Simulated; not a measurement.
## Single-point calculation of Ir

The run: single-point calculation of Ir (P6₃/mmc, 2 atoms in the cell). Method and program: DFT r2SCAN, scalar-relativistic, plane waves, PAW, no spin polarisation.

The structure derives from a Materials Project entry. Figures and captions count atoms from 1; the log counts them from 0 in places.

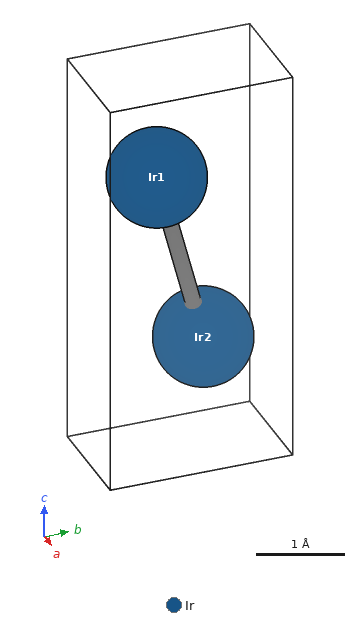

Figure 1. The input geometry (ball-and-stick view of the cell of the calculation, seen slightly off an axis; atoms are numbered from 1 in the order of the input). An atom can appear more than once, as a periodic image.

## Input
```yaml
crystal:
  lattice:
    - [2.7292665793, 0.0, 0.0]
    - [-1.3646332897, 2.3636141914, 0.0]
    - [0.0, 0.0, 4.4217407521]
  atoms:
    - { symbol: Ir, position: [0.6666666667, 0.3333333333, 0.75] }
    - { symbol: Ir, position: [0.3333333333, 0.6666666667, 0.25] }
basis:
  ecutwfc: 500
kpoints:
  mp_grid: { grid: [24, 24, 14] }
hamiltonian:
  xc: r2scan
scf:
  occupations: { method: gaussian, width: 0.15 }
output:
  forces: true
  stress: true
  eigenvalues: true
  write_density: true
  write_potential: true
  elf: true
  volumetric_format: npy
```

Run on 1 thread of Intel Xeon @ 2.50GHz (Skylake/Cascade Lake), 189 GiB of memory available, shared host.

Command:
```bash
dft run input.yaml --threads 1 --pin off --max-ram 2560MiB --backend cpu --events-out ev --progress --plain --runs-dir out
```

## What the program printed
```
Engine: dft, x86_64-unknown-linux-gnu
Pseudopotentials: kind: paw
Pseudopotential: Ir, paw, valence charge 17, recommended cutoff 500 eV (meta_gga), Ir.paw
Functional definition: r2SCAN
  parameter k0 = 0.174
  parameter k1 = 0.065
  parameter a1 = 4.9479
  exchange = r2scan_x(k0 = k0, k1 = k1, a1 = a1)
  correlation = r2scan_c
Crystal: 2 atoms, lattice volume = 28.524 Å³
Basis set: ecut = 500 eV, 701 PW (Γ), exchange–correlation on 80×80×144 points (64 copies of the dense FFT grid, shifted against one another)
Bands: 21, of which v1, the nominal top of the filled ones, is band 17 counted from 1 (16 counted from 0)
Symmetry: 24 space group operations
Space group: P63/mmc (ITA 194), of the structure as read, at distance tolerance 3.1e-5 Å
k-points: 488 of 8064
Non-local potential: Ir, projectors of the file, l = 0: 3, l = 1: 2, l = 2: 2, l = 3: 1
PAW form: soft (Blöchl's): semilocal exchange-correlation on the pseudo side does not see the compensation charge
PAW frozen core: Ir, regenerated for the run's functional (the file was generated under x = pbe(κ = 0.804, μ = 0.2195149727645171), c = pbe(β = 0.06672455060314922))
PAW one-centre angular grid: Ir, 590 points (default); XC on 160 Gauss nodes
Initial density: superposition of atomic densities (neutral atoms: chi_scale 0, normalization atom), corrected by the library's trained network
Initial wavefunctions: pseudopotential atomic-orbital guess
Functional: x = r2scan, c = r2scan; τ floored in thin density (d = 2e-4 eV/Å³)
SCF iter   1: F=—  HF=-23897.218636 eV  |F-HF|=—  |Δ(HF+E_count)|=         —  Δρ=1.09e-2  dr2=9.41e-3  dr2_τ=5.89e-2  ethr=1.77e-3  ⟨swp⟩=4.9  Hψ=39987  notcnv=0
preconditioner: auto → none  [metal: Δε(μ)=0.001 eV  Ē_g=8.352 eV  σ=0.150 eV  W_gap=0.00  n_scr=8 (ndim 8)  ℏωp=29.5 eV  f_vac=0.000  D(μ)=2.32/eV (n_scr^D=22)  sad-step TF]
SCF iter   2: F=—  HF=-23897.274228 eV  |F-HF|=—  |Δ(HF+E_count)|=   5.56e-2  Δρ=6.64e-3  dr2=3.96e-3  dr2_τ=5.91e-4  ethr=2.77e-5  ⟨swp⟩=2.0  Hψ=18657  notcnv=0
SCF iter   3: F=—  HF=-23897.279027 eV  |F-HF|=—  |Δ(HF+E_count)|=   4.80e-3  Δρ=1.40e-3  dr2=5.44e-4  dr2_τ=7.99e-5  ethr=1.16e-5  ⟨swp⟩=2.1  Hψ=15247  notcnv=0
SCF iter   4: F=—  HF=-23897.279007 eV  |F-HF|=—  |Δ(HF+E_count)|=   1.93e-5  Δρ=4.09e-4  dr2=3.11e-5  dr2_τ=4.08e-6  ethr=1.60e-6  ⟨swp⟩=2.0  Hψ=14530  notcnv=0
SCF iter   5: F=—  HF=-23897.279116 eV  |F-HF|=—  |Δ(HF+E_count)|=   1.09e-4  Δρ=2.43e-4  dr2=1.41e-5  dr2_τ=1.19e-6  ethr=9.14e-8  ⟨swp⟩=2.0  Hψ=14619  notcnv=0
SCF iter   6: F=—  HF=-23897.279143 eV  |F-HF|=—  |Δ(HF+E_count)|=   2.72e-5  Δρ=2.85e-5  dr2=1.82e-7  dr2_τ=7.86e-9  ethr=4.13e-8  ⟨swp⟩=2.0  Hψ=14819  notcnv=0
SCF iter   7: F=-23897.279144 eV  HF=-23897.279144 eV  |F-HF|=1.14e-8  |Δ(HF+E_count)|=   3.79e-7  Δρ=7.71e-6  dr2=1.33e-8  dr2_τ=7.96e-10  ethr=2.94e-10  ⟨swp⟩=9.4  Hψ=70396  notcnv=0
SCF 1 converged in 7 iterations: F = -23897.279144 eV  dr2 = 1.33e-8
  greatest PAW one-centre occupation: 1.000 electrons in one spin orbital (limit 2), on the Ir atom at site 1 (counted from 0), in its partial waves of l = 0
SCF converged after 7 iterations
Free energy (F): -23897.279144 eV
Harris-Foulkes:  -23897.279144 eV  (|F-HF|=1.14e-8)
Internal energy: -23897.253144 eV  (E = F + TS)
E sigma→0 (E₀):  -23897.266144 eV
Entropy (-TS):   -0.025999 eV (-13.000 meV/atom)
Fermi energy:    25.462607 eV
--- Per-component energies (eV) ---
  E_band       = -208.260904
  E_kinetic    = 1247.027053
  E_local      = -2152.270439  (includes V_loc(G=0)·N_el)
  E_nonlocal   = 147.915209
  E_hartree    = 827.016313
  E_xc         = -510.794879
  E_vxc        = -667.010306  (∫ρ·V_xc dr)
  E_paw        = -18499.435052  (= ΣΔE_a)
  E_vpaw       = -479.400800  (= ΣTr[D̂ρ^β])
  E_aug_tail   = -0.000024  (compensation charges beyond the density's cutoff)
  E_vtau       = 41.441820  (kinetic-family band-sum trace: ∫τ·v_τ [+ j·A + Jᵃ·Aᵃ] dr)
  E_ewald      = -4956.077538
  E_core_change = -0.633787  (= ΣΔE_core)
  E_smearing   = -0.025999  (= −TS)
  E_closure    = 0.000000  (closes the sum)
  Σ components = -23897.279144   (vs F -23897.279144, Δ=0.00e0)
--- Forces (eV/Å), atoms counted from 1 ---
  atom   1  Ir    -0.00000000    -0.00000000     0.00000000
  atom   2  Ir     0.00000000     0.00000000     0.00000000
  max |Σ_I F_I| component: 4.63e-17 eV/Å
--- Stress (GPa, compression-positive) ---
       -0.070097       0.000000       0.000000
        0.000000      -0.070097       0.000000
        0.000000       0.000000       0.450915
  P = ⅓ Tr σ = 0.1036 GPa (1.036 kbar)
--- Band table (eV; the first three rows and the last of 488) ---
  k-point 0: bands = ["-69.5763", "-69.5010", "-26.2647", "-25.5362", "-25.5362", "-25.4220", "-25.4143", "-25.4143", "13.8913", "17.0176", "21.4002", "21.4917", "21.4917", "22.1627", "22.1627", "22.9688", "22.9688", "24.7024", "25.7311", "25.7311", "32.8831"]
  k-point 1: bands = ["-69.5754", "-69.5020", "-26.2546", "-25.5347", "-25.5347", "-25.4330", "-25.4158", "-25.4158", "13.9519", "17.0228", "21.3715", "21.4605", "21.4605", "22.1306", "22.1306", "23.0470", "23.0470", "24.4640", "25.7305", "25.7305", "33.2070"]
  k-point 2: bands = ["-69.5726", "-69.5048", "-26.2246", "-25.5302", "-25.5302", "-25.4655", "-25.4204", "-25.4204", "14.1309", "17.0331", "21.2900", "21.3886", "21.3886", "22.0410", "22.0410", "23.2578", "23.2578", "23.8544", "25.7214", "25.7214", "34.0756"]
  k-point 487: bands = ["-69.4864", "-69.4864", "-26.0836", "-26.0836", "-25.9046", "-25.9046", "-25.5747", "-25.5747", "18.9279", "18.9279", "19.8552", "19.8552", "21.1566", "21.1566", "22.9571", "22.9571", "25.7747", "25.7747", "32.8830", "32.8830", "33.6773"]
```

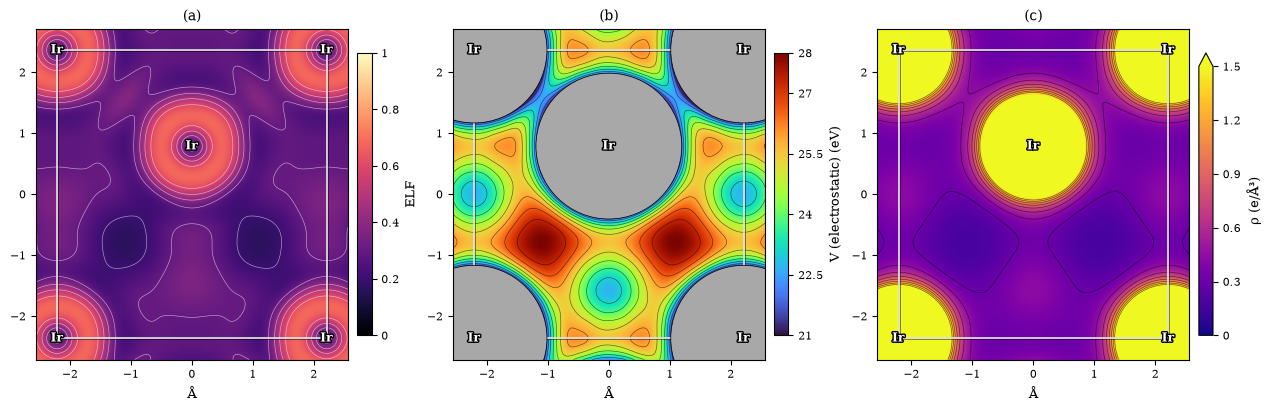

Figure 2. (a) electron localisation function; (b) electrostatic potential (local pseudopotential plus Hartree) felt by an electron; (c) valence electron density on the (110) plane of the conventional cell. Grey discs, where drawn, cover atomic cores. The section cuts through Ir sites. Ir–Ir (2.71 Å): ρ at the midpoint is about 0.45 e/Å³; the ELF is about 0.40 at the midpoint (nearly free electrons, as in a simple metal). Away from the nuclei the density in this plane falls to 0.17 e/Å³ at its lowest. The strong features right at Ir lie inside the PAW spheres (semicore, d or f shells) and say nothing about bonding. Outside the cores the potential energy rises away from the atoms and is highest about 1.9 Å from the nearest atoms; outside the discs it spans about 7 eV, and its zero is arbitrary. The fields are those of the smooth PAW valence density.

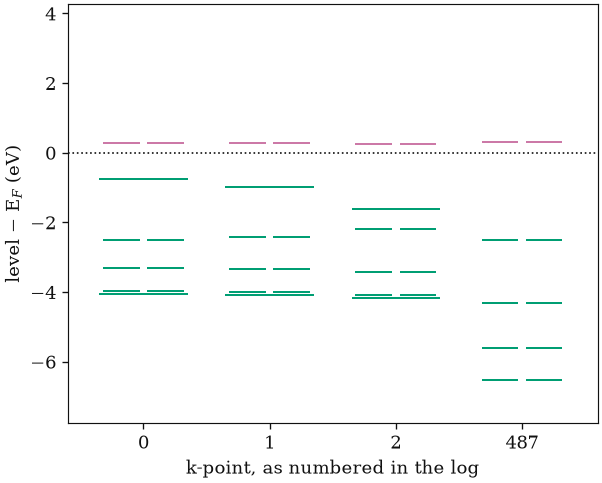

Figure 3. Kohn–Sham levels near the Fermi level (dotted) at the few k-points that the log prints; levels within 0.02 eV of each other stand side by side. The system is metallic on the full mesh.

## Summary

- outcome: converged
- space group (tolerance 0.01 Å): P6₃/mmc (194)
- electrons treated: 34
- free energy: −23897.2791 eV
- Fermi energy: 25.463 eV
- gap on the k-point mesh: none (metallic)
- pressure: 0.10 GPa
- largest force (length of the vector): under 0.001 eV/Å
- wall time: 61 s
- peak memory: 0.61 GiB

## Notes

Spin–orbit coupling is left out, which matters for Ir.
